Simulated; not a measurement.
# BH2+ (triplet): one geometry, many settings

What do other methods and options give for BH2+ (triplet) at this geometry, and how long do they take?

Method: the settings change from run to run; program: unnamed code, Gaussian basis.

24 further runs of the same task are left out: 5 for a known fault of the program, 8 that didn't finish, 11 set aside as unsound or not needed.

### Step 1. The geometry

The geometry is a PBE0/def2-TZVP stationary point (not a proven minimum) of the parent state, kept for this charge and spin.

3 atoms, charge 1, spin multiplicity 3.

Atoms are counted from 1 here; the program's logs count them from 0.

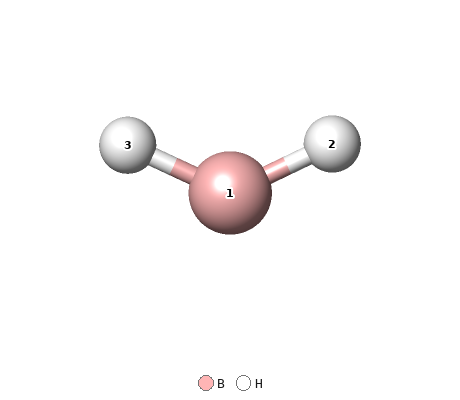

The structure; boron pink, hydrogen white; atoms are numbered from 1 in the order of the file.

Geometry (Å):

```xyz
3

B     0.0000   -0.0800    0.0000
H     0.0000    0.4291   -1.0770
H     0.0000    0.4291    1.0770
```

### Step 2. CCSD on UHF/cc-pVTZ

in.yaml reads:

```yaml
crystal:
  periodic: [false, false, false]
  atoms:
    - {symbol: B, position_ang: [0.000000, -0.080006, 0.000000]}
    - {symbol: H, position_ang: [0.000000, 0.429067, -1.077008]}
    - {symbol: H, position_ang: [0.000000, 0.429067, 1.077008]}
basis:
  gaussian: {orbitals: cc-pVTZ}
total_charge: 1
magnetization: {spin_polarized: true, initial_magnetization: 2}
correlation: {method: ccsd, electrons: outside_noble_gas}
output: {forces: true}
```

Started as:

```
$ dft run in.yaml --threads 1 --pin off --events-out ev --progress --plain --max-ram 2393MiB
```

The program printed, shortened:

```text
Functional definition: HF
  name "HF"
  cite "Fock, Z. Phys. 61, 126 (1930) doi:10.1007/BF01340294"
  parent pbe
[...]
325 factors; integrals over basis functions are off by at most 7.8e-4 eV
[...]
mean field -688.13598471 eV, -25.2885310029 hartree, gradient 1.6e-6 eV, S^2 2.022227; 5 other end points of the search recorded, 0 dependent functions left out
determinant -688.13598471 eV, -25.2885310029 hartree, with singles and doubles -690.14532652 eV, -25.3623729522 hartree
determinant -686.72692020 eV, -25.2367488372 hartree, with singles and doubles -688.92778136 eV, -25.3176289930 hartree
1 core orbitals not correlated: weight in the atoms' cores, before any rotation towards them, 1.000 or more for the frozen orbitals, at most 0.000 for the correlated occupied ones
reference -688.13598471 eV, -25.2885310029 hartree; 3, 1 occupied and 54, 56 virtual orbitals, 325 factors
second order -1.47481113 eV of doubles, -0.00000000 eV of singles
cycle   1  -1.94245391 eV  change   -1.6e-1 eV  update   1.8e-2
[...]
cycle  10  -1.95628112 eV  change    5.4e-7 eV  update   5.2e-7
[...]
Total energy: -690.09226583 eV, -25.3604230080 hartree
Atom 0 at     0.000000    -0.080006     0.000000 Å, force    -0.000000    -4.862112     0.000000 eV/Å
Atom 1 at     0.000000     0.429067    -1.077008 Å, force    -0.000000     2.431056    -1.743239 eV/Å
Atom 2 at     0.000000     0.429067     1.077008 Å, force     0.000000     2.431056     1.743239 eV/Å
Dipole moment:     0.000000     0.189756    -0.000000 e Å
```

Run time: 2.1 s. Hardware: 1 thread of Arm Neoverse V2, shared host.

From the report: ⟨S²⟩ of the determinant 2.022 (pure triplet: 2.00); correlation -1.9563 eV; T1 0.019; largest double amplitude 0.07.

### Step 3. CCSDT on UHF/def2-mTZVP

Changes to in.yaml since step 2:

```diff
@@ -7,6 +7,7 @@
 basis:
-  gaussian: {orbitals: cc-pVTZ}
+  gaussian: {orbitals: def2-mTZVP}
 total_charge: 1
 magnetization: {spin_polarized: true, initial_magnetization: 2}
-correlation: {method: ccsd, electrons: outside_noble_gas}
+correlation: {method: ccsdt, electrons: valence}
+scf: {omitted_lower_state_checks: [cluster_reference]}
 output: {forces: true}
```

The command is unchanged.

The program printed, shortened:

```text
Functional definition: HF
  name "HF"
  cite "Fock, Z. Phys. 61, 126 (1930) doi:10.1007/BF01340294"
  parent pbe
[...]
418 factors; integrals over basis functions are off by at most 1.9e-7 eV
[...]
mean field -687.96300899 eV, -25.2821742623 hartree, gradient 2.8e-6 eV, S^2 2.022143; 4 other end points of the search recorded, 0 dependent functions left out
1 core orbitals not correlated: weight in the atoms' cores, before any rotation towards them, 1.000 or more for the frozen orbitals, at most 0.000 for the correlated occupied ones
reference -687.96300899 eV, -25.2821742623 hartree; 3, 1 occupied and 21, 23 virtual orbitals, 418 factors
second order -1.09332647 eV of doubles, -0.00000000 eV of singles
cycle   1  -1.37221342 eV  change   -2.8e-1 eV  update   4.8e-2
[...]
cycle  11  -1.58177408 eV  change   -3.5e-7 eV  update   4.9e-7
[...]
Total energy: -689.54478307 eV, -25.3403033876 hartree
Atom 0 at     0.000000    -0.080006     0.000000 Å, force     0.000000    -4.908047    -0.000000 eV/Å
Atom 1 at     0.000000     0.429067    -1.077008 Å, force     0.000000     2.454024    -1.659880 eV/Å
Atom 2 at     0.000000     0.429067     1.077008 Å, force     0.000000     2.454024     1.659880 eV/Å
Dipole moment:     0.000000     0.205118    -0.000000 e Å
Checks for a lower state left out: cluster_reference
```

Wall time 1.8 s (1 thread of Arm Neoverse V2, shared host).

From the report: ⟨S²⟩ of the determinant 2.022 (pure triplet: 2.00); correlation -1.5818 eV; T1 0.016; largest double amplitude 0.08.

### Step 4. MP2 on ROHF/6-31++G**

in.yaml reads:

```yaml
crystal:
  periodic: [false, false, false]
  atoms:
    - {symbol: B, position_ang: [0.000000, -0.080006, 0.000000]}
    - {symbol: H, position_ang: [0.000000, 0.429067, -1.077008]}
    - {symbol: H, position_ang: [0.000000, 0.429067, 1.077008]}
basis:
  gaussian: {orbitals: "6-31++G**"}
total_charge: 1
magnetization: {spin_polarized: false, initial_magnetization: 2}
correlation: {method: mp2, electrons: valence}
scf: {lower_state_search: off}
output: {forces: true}
```

Launched as before.

The program printed, shortened:

```text
Functional definition: HF
  name "HF"
  cite "Fock, Z. Phys. 61, 126 (1930) doi:10.1007/BF01340294"
  parent pbe
[...]
281 factors; integrals over basis functions are off by at most 1.1e-3 eV
[...]
mean field -687.75624418 eV, -25.2745757958 hartree, gradient 2.7e-6 eV, S^2 2.000000; 0 other end points of the search recorded, 0 dependent functions left out
1 core orbitals not correlated: weight in the atoms' cores, before any rotation towards them, 1.000 or more for the frozen orbitals, at most 0.000 for the correlated occupied ones
reference -687.75624418 eV, -25.2745757958 hartree; 3, 1 occupied and 27, 29 virtual orbitals, 281 factors
second order -1.36907662 eV of doubles, -0.11202110 eV of singles
[...]
Total energy: -689.23734190 eV, -25.3290051329 hartree
Atom 0 at     0.000000    -0.080006     0.000000 Å, force     0.000000    -4.843202     0.000000 eV/Å
Atom 1 at     0.000000     0.429067    -1.077008 Å, force    -0.000000     2.421601    -1.543316 eV/Å
Atom 2 at     0.000000     0.429067     1.077008 Å, force     0.000000     2.421601     1.543316 eV/Å
Dipole moment:    -0.000000     0.200809    -0.000000 e Å
Checks for a lower state left out: starts, cluster_reference, orbital_swaps, neighbouring_geometries, increment
```

Run time: 0.12 s. Hardware: 1 thread of Arm Neoverse V2, shared host.

### Step 5. CCSDTQ on UHF/STO-3G

in.yaml reads:

```yaml
crystal:
  periodic: [false, false, false]
  atoms:
    - {symbol: B, position_ang: [0.000000, -0.080006, 0.000000]}
    - {symbol: H, position_ang: [0.000000, 0.429067, -1.077008]}
    - {symbol: H, position_ang: [0.000000, 0.429067, 1.077008]}
basis:
  gaussian: {orbitals: STO-3G, point_charges: [{charge: 1.00, position_ang: [4.813, 0.732, 0.402]}]}
total_charge: 1
magnetization: {spin_polarized: true, initial_magnetization: 2}
correlation: {method: ccsdtq, electrons: outside_noble_gas}
```

Launched as before.

The program printed, shortened:

```text
Functional definition: HF
  name "HF"
  cite "Fock, Z. Phys. 61, 126 (1930) doi:10.1007/BF01340294"
  parent pbe
[...]
92 factors; integrals over basis functions are off by at most 1.6e-8 eV
[...]
mean field -676.49862359 eV, -24.8608658698 hartree, gradient 9.7e-7 eV, S^2 2.014881; 4 other end points of the search recorded, 0 dependent functions left out
determinant -676.49862359 eV, -24.8608658698 hartree, with singles and doubles -677.35646559 eV, -24.8923909819 hartree
determinant -674.96560932 eV, -24.8045286344 hartree, with singles and doubles -675.85457604 eV, -24.8371975587 hartree
1 core orbitals not correlated: weight in the atoms' cores, before any rotation towards them, 1.000 or more for the frozen orbitals, at most 0.000 for the correlated occupied ones
reference -676.49862359 eV, -24.8608658698 hartree; 3, 1 occupied and 3, 5 virtual orbitals, 92 factors
second order -0.49491907 eV of doubles, -0.00000000 eV of singles
cycle   1  -0.69310120 eV  change   -2.0e-1 eV  update   4.3e-2
[...]
cycle  14  -0.86261264 eV  change    1.2e-7 eV  update   2.9e-7
Total energy: -677.36123623 eV, -24.8925662996 hartree
```

It took 0.72 s on 1 thread of Arm Neoverse V2, shared host.

From the report: ⟨S²⟩ of the determinant 2.015 (pure triplet: 2.00); correlation -0.8626 eV; T1 0.012; largest double amplitude 0.09.

### Step 6. BCCD on UHF/cc-pVTZ

in.yaml reads:

```yaml
crystal:
  periodic: [false, false, false]
  atoms:
    - {symbol: B, position_ang: [0.000000, -0.080006, 0.000000]}
    - {symbol: H, position_ang: [0.000000, 0.429067, -1.077008]}
    - {symbol: H, position_ang: [0.000000, 0.429067, 1.077008]}
basis:
  gaussian: {orbitals: cc-pVTZ, point_charges: [{charge: -0.50, position_ang: [2.892, -0.606, -0.239]}]}
total_charge: 1
magnetization: {spin_polarized: true, initial_magnetization: 2}
correlation: {method: bccd, electrons: outside_noble_gas}
output: {forces: true}
```

Same command.

The program printed, shortened:

```text
Functional definition: HF
  name "HF"
  cite "Fock, Z. Phys. 61, 126 (1930) doi:10.1007/BF01340294"
  parent pbe
[...]
325 factors; integrals over basis functions are off by at most 9.3e-4 eV
[...]
mean field -690.54982144 eV, -25.3772378663 hartree, gradient 7.7e-6 eV, S^2 2.022138; 5 other end points of the search recorded, 0 dependent functions left out
determinant -690.54982144 eV, -25.3772378663 hartree, with singles and doubles -692.55472544 eV, -25.4509167293 hartree
determinant -688.97063220 eV, -25.3192037324 hartree, with singles and doubles -691.16715412 eV, -25.3999244240 hartree
1 core orbitals not correlated: weight in the atoms' cores, before any rotation towards them, 1.000 or more for the frozen orbitals, at most 0.000 for the correlated occupied ones
reference -690.54982144 eV, -25.3772378663 hartree; 3, 1 occupied and 54, 56 virtual orbitals, 325 factors
second order -1.47250774 eV of doubles, -0.00000000 eV of singles
cycle   1  -1.93967184 eV  change   -1.6e-1 eV  update   1.8e-2
[...]
cycle  15  -1.94968608 eV  change   -1.1e-7 eV  update   3.7e-7
[...]
Total energy: -692.49950751 eV, -25.4488875081 hartree
Atom 0 at     0.000000    -0.080006     0.000000 Å, force     0.370154    -4.971563     0.052385 eV/Å
Atom 1 at     0.000000     0.429067    -1.077008 Å, force     0.231143     2.389002    -1.715819 eV/Å
Atom 2 at     0.000000     0.429067     1.077008 Å, force     0.211361     2.356862     1.603641 eV/Å
Dipole moment:     0.100030     0.170519    -0.013841 e Å
```

Wall time 2.9 s (1 thread of Arm Neoverse V2, shared host).

From the report: ⟨S²⟩ of the determinant 2.022 (pure triplet: 2.00); correlation -1.9497 eV; largest double amplitude 0.07.

### Step 7. All runs side by side

Where basis and cores are those of an earlier FCI/cc-pVTZ run (-690.1454 eV), and the state is the same kind, the miss against it is given.

| level | correlated | functions | energy (eV) | from FCI (meV) | time |
| --- | --- | --- | --- | --- | --- |
| CCSD on UHF/cc-pVTZ | outside noble gas | 58 | -690.0923 | 53.1 | 2.1 s |
| CCSDT on UHF/def2-mTZVP | valence | 25 | -689.5448 |  | 1.8 s |
| MP2 on ROHF/6-31++G** | valence | 31 | -689.2373 |  | 0.12 s |
| CCSDTQ on UHF/STO-3G (beside a point charge) | outside noble gas | 7 | -677.3612 |  | 0.72 s |
| BCCD on UHF/cc-pVTZ (beside a point charge) | outside noble gas | 58 | -692.4995 |  | 2.9 s |

### Step 8. Results

| quantity | value |
| --- | --- |
| runs | 5 |
| quickest | MP2 on ROHF/6-31++G**, 0.12 s |
| slowest | BCCD on UHF/cc-pVTZ (beside a point charge), 2.9 s |

**Reading.** Total energies in different bases, with other cores or another treatment of relativity can't be set against each other. BCCD on UHF/cc-pVTZ (beside a point charge) took 24 times as long as MP2 on ROHF/6-31++G**; the jobs differ in more than the method.
